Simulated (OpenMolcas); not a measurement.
# Nb⁴⁺ among point charges: CASSCF and CASPT2 levels and susceptibility

How does a field of 6 point charges split the states of Nb⁴⁺, and what χT follows?

Program: OpenMolcas 26.06. Level of theory: state-averaged CASSCF and CASPT2, spin-orbit coupling by RASSI with atomic mean-field integrals. These are calculated values, not measurements, unless marked.

## (1) Starting point

| Property | Result |
| --- | --- |
| Species | Nb⁴⁺ (niobium, Z = 41, 37 electrons) |
| Basis | ANO-RCC-VTZP [7s6p4d2f1g], 68 functions |
| Scalar Hamiltonian | DKH2, point nucleus |
| Inactive shells | 1s 2s 2p 3s 3p 3d 4s 4p |
| Active space | 1 electron in 5 orbitals (4d) |
| Some configurations of this space | 4d |
| Orbitals | optimised for each spin and parity, averaged over all roots |

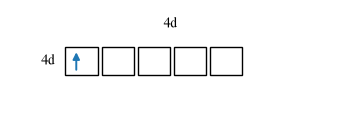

Occupation of the outer shells (arrows by Hund's rule).

The ion sits among 6 point charges of -0.98 e arranged as a tetragonal octahedron (D4h), 2.03 Å from the ion, with the axial distance 2.314 Å.

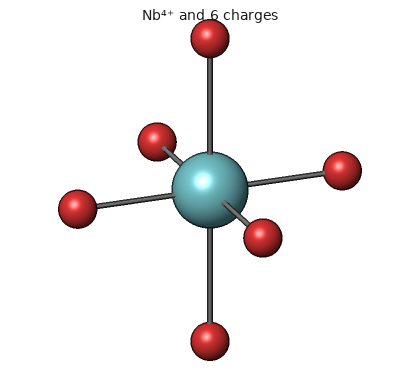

The ion and the point charges (red).

The work runs as a chain of OpenMolcas steps in one folder; each step below is one input file. Labels, J, g values, rates, χT and fits are worked out afterwards by a script from the matrices that RASSI stores. The input lists half of the charges; inversion (Group=XYZ) makes the rest.

## (2) Basis and integrals

File a.inp:

```
&GATEWAY
Coord
1

Nb 0.0 0.0 0.0
Basis=ANO-RCC-VTZP
Group=XYZ
NoMove
AngMom=0.0 0.0 0.0
AMFI
XField
3 Angstrom 0
2.030000 0.000000 0.000000 -0.980000
0.000000 2.030000 0.000000 -0.980000
0.000000 0.000000 2.314200 -0.980000
&SEWARD
```

The run is started by

```console
$ OMP_NUM_THREADS=1 MOLCAS_MEM=1689 MOLCAS_PROJECT=a pymolcas a.inp > a.log
```

The log of the run:

```text
Basis set label: NB.ANO-RCC...7S6P4D2F1G.

      Electronic valence basis set:
      ------------------
      Associated Effective Charge  41.000000 au
      Associated Actual Charge     41.000000 au
      Nuclear Model: Point charge

      Shell  nPrim  nBasis  Cartesian Spherical Contaminant
         s      21       7        X
         p      18       6        X
         d      13       4                 X
         f       6       2                 X
         g       4       1                 X
                  Relativistic Douglas-Kroll-Hess integrals:
                    - DKH order of Hamiltonian: 2
                    - DKH order of Properties : 0
                  Atomic mean-field integrals
```

## (3) CASSCF: doublets of even parity, 5 roots

File a.inp:

```
&RASSCF
FileOrb=start.orb
Symmetry=1
Spin=2
nActEl=1 0 0
Inactive=9 9
Ras2=5 0
CIRoot=5 5 1
SDav=5
CIMx=300
Iter=120 100
PrWF=0.3
OrbListing=Nothing
MaxOrb=0
>>> COPY $Project.JobIph JOB001
```

The run is started by

```console
$ OMP_NUM_THREADS=1 MOLCAS_MEM=1689 MOLCAS_PROJECT=a pymolcas a.inp > a.log
```

start.orb holds the contracted functions of the basis, ordered by shell, or the orbitals of the step before.

The log of the run:

```text
Wave function specifications:
      -----------------------------

      Number of closed shell electrons          36
      Number of electrons in active shells       1
      Max number of holes in RAS1 space          0
      Max nr of electrons in RAS3 space          0
      Number of inactive orbitals               18
      Number of active orbitals                  5
      Number of secondary orbitals              45
      Spin quantum number                      0.5
      State symmetry                             1
Orbital specifications:
      -----------------------

      Symmetry species                           1   2
                                                ag  au
      Frozen orbitals                            0   0
      Inactive orbitals                          9   9
      Active orbitals                            5   0
      RAS1 orbitals                              0   0
      RAS2 orbitals                              5   0
      RAS3 orbitals                              0   0
      Secondary orbitals                        22  23
      Deleted orbitals                           0   0
      Number of basis functions                 36  32
      Number of CSFs                             5
      Number of root(s) required                 5
      Iter CI   SX   CI       RASSCF       Energy    max ROT     max BLB   max BLB  Level Ln srch  Step   QN
          iter iter root      energy       change     param      element    value   shift minimum  type update
 Nr of preliminary CI iterations:   1
      Total energies have been shifted. Add                -3000.00 au
        1   1    9    0  -819.58742869    0.00E+00   2.72E-01*   7  13 2 -2.86E-01*  0.24   0.00    SX    NO
        2   1   10    0  -819.73398480   -1.47E-01*  4.43E-02    9  18 2 -5.20E-02*  0.29   0.00    SX    NO
        3   1    8    0  -819.73795041   -3.97E-03*  6.10E-03    3  17 1 -7.70E-03*  0.29   0.00    SX    NO
        4   1    7    0  -819.73807142   -1.21E-04* -1.13E-03    9  17 1 -2.42E-03*  0.29   0.00    SX    NO
        5   1    6    0  -819.73807629   -4.87E-06*  4.56E-04    8  14 1  2.70E-04*  0.29   1.03    QN   YES
        6   1    5    0  -819.73807653   -2.37E-07*  1.22E-04    8  17 2  2.14E-05   0.29   1.07    QN   YES
        7   1    4    0  -819.73807653   -3.88E-09   4.59E-05    9  12 2 -7.81E-06   0.29   1.28    QN   YES
      Convergence after  7 iterations
        8   1    4    0  -819.73807653   -3.54E-10   4.59E-05    8  14 1 -1.34E-06   0.29   1.28    QN   YES
      Natural orbitals and occupation numbers for root  1
      sym 1:   0.000000  -0.000000   0.000000   1.000000   0.000000
      Natural orbitals and occupation numbers for root  2
      sym 1:   0.000000   1.000000   0.000000   0.000000   0.000000
      Natural orbitals and occupation numbers for root  3
      sym 1:   1.000000  -0.000000   0.000000   0.000000   0.000000
::    RASSCF root number  1 Total energy:  -3819.75157961
::    RASSCF root number  2 Total energy:  -3819.75157961
::    RASSCF root number  3 Total energy:  -3819.74190625
::    RASSCF root number  4 Total energy:  -3819.73366869
::    RASSCF root number  5 Total energy:  -3819.71164848
```

## (4) RASSI: spin-orbit coupling between the states

File a.inp:

```
&RASSI
NrOfJobIphs=1 5
1 2 3 4 5
IphNames
JOB001
EJob
SpinOrbit
DIPRint=1.0
SOCoupling=1000.0
Subsets=2
Property=9
'ANGMOM' 1 'ANGMOM' 2 'ANGMOM' 3 'MLTPL  1' 1 'MLTPL  1' 2 'MLTPL  1' 3
'AMFI' 1 'AMFI' 2 'AMFI' 3
SOProperty=3
'ANGMOM' 1 'ANGMOM' 2 'ANGMOM' 3
```

The log of the run:

```text
SPIN-FREE ENERGIES:
  (Shifted by EMIN (a.u.) =      -3819.7515796076)

 SF State       Relative EMIN(au)   Rel lowest level(eV)    D:o, cm**(-1)      L_eff

     1             0.0000000000        0.0000000000              0.0000         2.0
     2             0.0000000000        0.0000000000              0.0000         2.0
     3             0.0096733554        0.2632254098           2123.0561         2.0
     4             0.0179109128        0.4873807655           3930.9910         2.0
     5             0.0399311235        1.0865812245           8763.8686         2.0
     Dipole printing threshold changed to   1.00000000E+00
Eigenvalues of complex Hamiltonian:
   -----------------------------------
  (Shifted by EMIN (a.u.) =      -3819.7515796076)

 SO State       Relative EMIN(au)   Rel lowest level(eV)    D:o, cm**(-1)     J-value

     1            -0.0024287235        0.0000000000              0.0000         1.7
     2            -0.0024287235        0.0000000000              0.0000         1.7
     3             0.0007497001        0.0864893124            697.5833         1.6
     4             0.0007497001        0.0864893124            697.5833         1.6
     5             0.0100578340        0.3397765412           2740.4826         1.5
     6             0.0100578340        0.3397765412           2740.4826         1.5
     7             0.0187190929        0.5754614011           4641.4092         2.3
     8             0.0187190929        0.5754614011           4641.4092         2.3
     9             0.0404174882        1.1659048165           9403.6565         1.2
    10             0.0404174882        1.1659048165           9403.6565         1.2
Weights of the five most important spin-orbit-free states for each spin-orbit state.

 SO State  Total energy (au)           Spin-free states, spin, and weights
 -------------------------------------------------------------------------------------------------------
    1        -0.002429       2 0.5  0.4809    1 0.5  0.4809    4 0.5  0.0382    5 0.5  0.0000    3 0.5  0.0000
    2        -0.002429       2 0.5  0.4809    1 0.5  0.4809    4 0.5  0.0382    5 0.5  0.0000    3 0.5  0.0000
    3         0.000750       2 0.5  0.4581    1 0.5  0.4581    3 0.5  0.0771    5 0.5  0.0067    4 0.5  0.0000
    4         0.000750       2 0.5  0.4581    1 0.5  0.4581    3 0.5  0.0771    5 0.5  0.0067    4 0.5  0.0000
    5         0.010058       3 0.5  0.9119    2 0.5  0.0404    1 0.5  0.0404    5 0.5  0.0073    4 0.5  0.0000
    6         0.010058       3 0.5  0.9119    2 0.5  0.0404    1 0.5  0.0404    5 0.5  0.0073    4 0.5  0.0000
    7         0.018719       4 0.5  0.9618    2 0.5  0.0191    1 0.5  0.0191    5 0.5  0.0000    3 0.5  0.0000
    8         0.018719       4 0.5  0.9618    2 0.5  0.0191    1 0.5  0.0191    5 0.5  0.0000    3 0.5  0.0000
    9         0.040417       5 0.5  0.9860    3 0.5  0.0110    2 0.5  0.0015    1 0.5  0.0015    4 0.5  0.0000
   10         0.040417       5 0.5  0.9860    3 0.5  0.0110    2 0.5  0.0015    1 0.5  0.0015    4 0.5  0.0000
 -------------------------------------------------------------------------------------------------------
```

Time for these steps: 1.5 s (1 thread, shared host).

States without spin-orbit coupling:

```
state  degeneracy  E (cm-1)  free-ion L (%)
   2E           2         0         D (100)
  2B2           1      2123         D (100)
  2A1           1      3931         D (100)
  2B1           1      8764         D (100)
```

With spin-orbit coupling:

| E (cm-1) | Degeneracy | Label | 2S+1 | g |
| --- | --- | --- | --- | --- |
| 0.0 | 2 | E1/2 | 2 | 0.07 0.86 0.86 |
| 697.6 | 2 | E3/2 | 2 | 0.39 0.39 3.68 |
| 2740 | 2 | E3/2 | 2 | 0.87 2.51 2.51 |
| 4641 | 2 | E1/2 | 2 | 1.93 2.86 2.86 |
| 9404 | 2 | E3/2 | 2 | 2.12 2.12 2.82 |

Principal g values are given for doublets only; a zero marks a field direction without first-order Zeeman splitting.

Powder χT (cm³ K/mol): 0.05 at 2 K, 0.05 at 5 K, 0.05 at 10 K, 0.05 at 20 K, 0.06 at 50 K, 0.08 at 100 K, 0.09 at 150 K, 0.11 at 200 K, 0.13 at 250 K, 0.15 at 300 K.

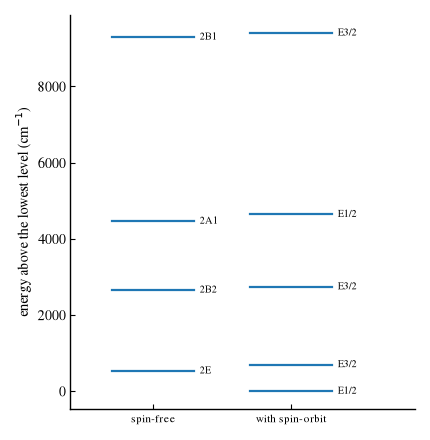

The states in the field without (left) and with (right) spin-orbit coupling.

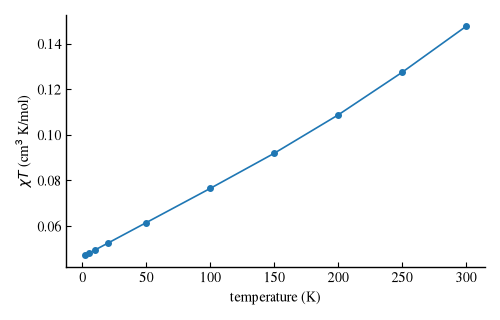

χT against temperature.

## (5) CASPT2: IPEA 0.25, imaginary shift 0.1 (closed shells correlated: 4s 4p)

File a.inp:

```
>>> COPY JOB001 $Project.JobIph
&CASPT2
Multistate=5 1 2 3 4 5
NoMult
Frozen=8 6
IPEA=0.25
Imaginary=0.1
MaxIter=60
WThr=0.0 0.3 0.05
PrWF=0.5
NoMix
```

The run is started by

```console
$ OMP_NUM_THREADS=1 MOLCAS_MEM=1689 MOLCAS_PROJECT=a pymolcas a.inp > a.log
```

The log of the run:

```text
Orbital specifications:
      -----------------------

      Symmetry species                           1   2
                                                ag  au
      Frozen orbitals                            8   6
      Inactive orbitals                          1   3
      Active orbitals                            5   0
      Secondary orbitals                        22  23
      Deleted orbitals                           0   0
      Number of basis functions                 36  32
Type of calculation                        SS-CASPT2
      Fock operator                              state-specific
      IPEA shift                                 0.25
      Real shift                                 0.00
      Imaginary shift                            0.10
      The input orbitals will be transformed to quasi-canonical
Reference energy:       -3819.7515796076
      E2 (Non-variational):      -0.2246928882
      Shift correction:          -0.0000967178
      E2 (Variational):          -0.2247896059
      Total energy:           -3819.9763692136
      Residual norm:              0.0000002616
      Reference weight:           0.95789
      Contributions to the CASPT2 correlation energy
      Active & Virtual Only:          0.0000000003
      One Inactive Excited:          -0.0485064949
      Two Inactive Excited:          -0.1761863936
Reference energy:       -3819.7515796076
      E2 (Non-variational):      -0.2246928355
      Shift correction:          -0.0000967176
      E2 (Variational):          -0.2247895532
      Total energy:           -3819.9763691608
      Residual norm:              0.0000002616
      Reference weight:           0.95789
      Contributions to the CASPT2 correlation energy
      Active & Virtual Only:          0.0000000003
      One Inactive Excited:          -0.0485064418
      Two Inactive Excited:          -0.1761863941
::    CASPT2 Root  1     Total energy:  -3819.97636921
::    CASPT2 Root  2     Total energy:  -3819.97636916
::    CASPT2 Root  3     Total energy:  -3819.96620635
::    CASPT2 Root  4     Total energy:  -3819.95826806
::    CASPT2 Root  5     Total energy:  -3819.93655254
```

This run took 0.67 s in all on 1 thread, shared host.

SS-CASPT2: lowest energy less the reference's lowest, -0.2248 hartree; reference weights 0.958.

States without spin-orbit coupling:

```
state  degeneracy  E (cm-1)  free-ion L (%)
   2E           2         0         D (100)
  2B2           1      2230         D (100)
  2A1           1      3973         D (100)
  2B1           1      8739         D (100)
```

With spin-orbit coupling:

| E (cm-1) | Degeneracy | Label | 2S+1 | g |
| --- | --- | --- | --- | --- |
| 0 | 2 | E1/2 | 2 | 0.07 0.85 0.85 |
| 700 | 2 | E3/2 | 2 | 0.37 0.37 3.71 |
| 2840 | 2 | E3/2 | 2 | 0.88 2.49 2.49 |
| 4680 | 2 | E1/2 | 2 | 1.93 2.86 2.86 |
| 9380 | 2 | E3/2 | 2 | 2.12 2.12 2.83 |

Powder χT (cm³ K/mol): 0.05 at 2 K, 0.05 at 5 K, 0.05 at 10 K, 0.05 at 20 K, 0.06 at 50 K, 0.08 at 100 K, 0.09 at 150 K, 0.11 at 200 K, 0.13 at 250 K, 0.15 at 300 K.

## (6) The methods side by side

A. CASSCF
B. SS-CASPT2, IPEA 0.25, imaginary shift 0.1 (closed shells correlated: 4s 4p)

```
method  ground state  first state of that spin (cm-1)  first gap with spin-orbit (cm-1)  χT at 300 K
     A            2E                         2B2 2123                             697.6         0.15
     B            2E                         2B2 2230                             703.7         0.15
```

## (7) Summary of results

```
                                            quantity                                                                        value
                                              method  SS-CASPT2, IPEA 0.25, imaginary shift 0.1 (closed shells correlated: 4s 4p)
                              spin-free ground state                                               2E, 2-fold in its orbital part
first state of the same spin within the active space                                                             2B2 at 2230 cm⁻¹
                                        lowest level                                            2-fold E1/2, g = 0.07, 0.85, 0.85
                                          next level                                                                   703.7 cm⁻¹
                                         χT at 300 K                                                               0.15 cm³ K/mol
                           effective moment at 300 K                                                                      1.08 μB
```

Cost by method:

```
                                              method  time of its own steps  time with the reference
                                           A. CASSCF                  1.5 s                    1.5 s
B. SS-CASPT2, IPEA 0.25, imaginary shift 0.1, +4s 4p                 0.67 s                    2.2 s
```

Times are of one thread on a shared host.

In words: The spin-free ground state (2E) comes to 100 % from free-ion D terms and keeps the highest spin of the shell. χT at 300 K is 0.15, against 0.38 cm³ K/mol for the spin alone, so orbital moment lowers it. The field of point charges can differ much from that of real complexes. This is an electrostatic model: the charges have no orbitals.
